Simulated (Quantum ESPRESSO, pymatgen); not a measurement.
# Lattice constants of SrTiO₃: measured and computed

SrTiO₃, cubic, space group Pm3̄m (No. 221), a = 3.899 Å, as measured (doi:10.4236/jmp.2011.211175). The cell and the atoms were relaxed at zero pressure with seven functionals in Quantum ESPRESSO.

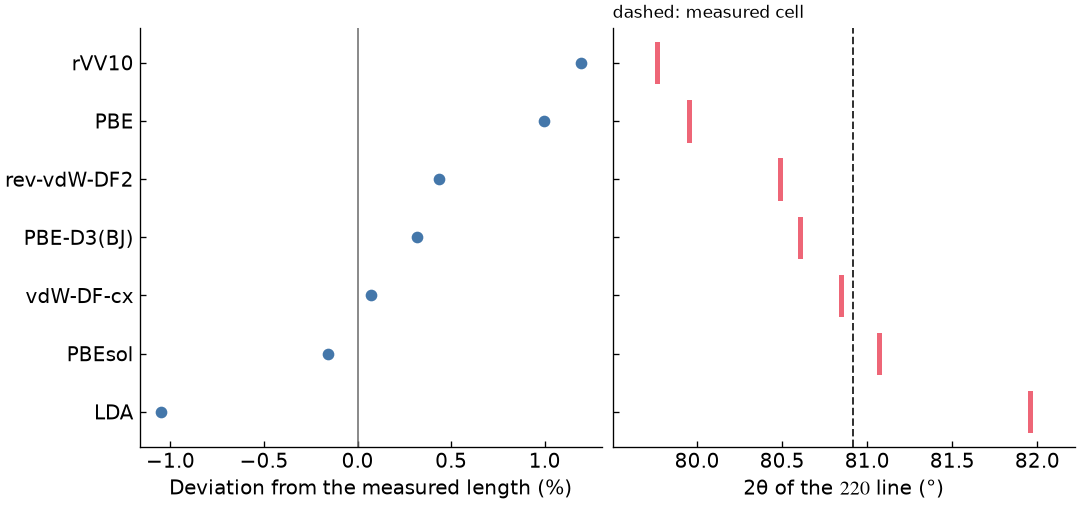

vdW-DF-cx comes closest to the measured volume (+0.2 %); LDA gives the smallest cell (−3.1 %) and rVV10 the largest (+3.6 %). LDA, PBEsol and PBE follow in their usual order: LDA binds most strongly, PBE least. The dispersion correction in PBE-D3(BJ) makes the cell's volume 2.0 % smaller than with PBE alone. In a powder pattern that matters: with Co Kα₁ radiation (1.7890 Å) the (220) line stands at 80.91° for the measured cell and between 79.77° and 81.96° for the computed ones, a smaller cell giving the larger angle. The computed cells leave out thermal expansion and zero-point motion, which usually make a real cell slightly larger; the temperature of the measurement isn't recorded.

| functional | a (Å) | volume (%) |
| --- | --- | --- |
| measured | 3.899 |  |
| LDA | 3.858 | −3.1 |
| PBEsol | 3.893 | −0.5 |
| vdW-DF-cx | 3.902 | +0.2 |
| PBE-D3(BJ) | 3.911 | +1.0 |
| rev-vdW-DF2 | 3.916 | +1.3 |
| PBE | 3.938 | +3.0 |
| rVV10 | 3.946 | +3.6 |

Run times and hardware (SrTiO3), on shared hosts:

| program | run | level | atoms | k-mesh | cutoff | hardware | wall time |
| --- | --- | --- | --- | --- | --- | --- | --- |
| pymatgen | X-ray powder pattern | – | – | – | – | 4 threads of Arm Neoverse V1 | 1.8 s |
| Quantum ESPRESSO's pw.x | cell relaxation | PBE | 5 | 7×7×7 | 544.2 eV | 4 MPI ranks of Arm Neoverse V1 | 19 s |
| Quantum ESPRESSO's pw.x | cell relaxation | PBEsol | 5 | 7×7×7 | 544.2 eV | 4 MPI ranks of Arm Neoverse V1 | 19 s |
| Quantum ESPRESSO's pw.x | cell relaxation | LDA | 5 | 7×7×7 | 544.2 eV | 4 MPI ranks of Arm Neoverse V1 | 20 s |
| Quantum ESPRESSO's pw.x | cell relaxation | PBE-D3(BJ) | 5 | 7×7×7 | 544.2 eV | 4 MPI ranks of Arm Neoverse V1 | 19 s |
| Quantum ESPRESSO's pw.x | cell relaxation | vdW-DF-cx | 5 | 7×7×7 | 544.2 eV | 4 MPI ranks of Arm Neoverse V1 | 39 s |
| Quantum ESPRESSO's pw.x | cell relaxation | rVV10 | 5 | 7×7×7 | 544.2 eV | 4 MPI ranks of Arm Neoverse V1 | 30 s |
| Quantum ESPRESSO's pw.x | cell relaxation | rev-vdW-DF2 | 5 | 7×7×7 | 544.2 eV | 4 MPI ranks of Arm Neoverse V1 | 41 s |

[This study's Quantum ESPRESSO runs used version 7.5.]
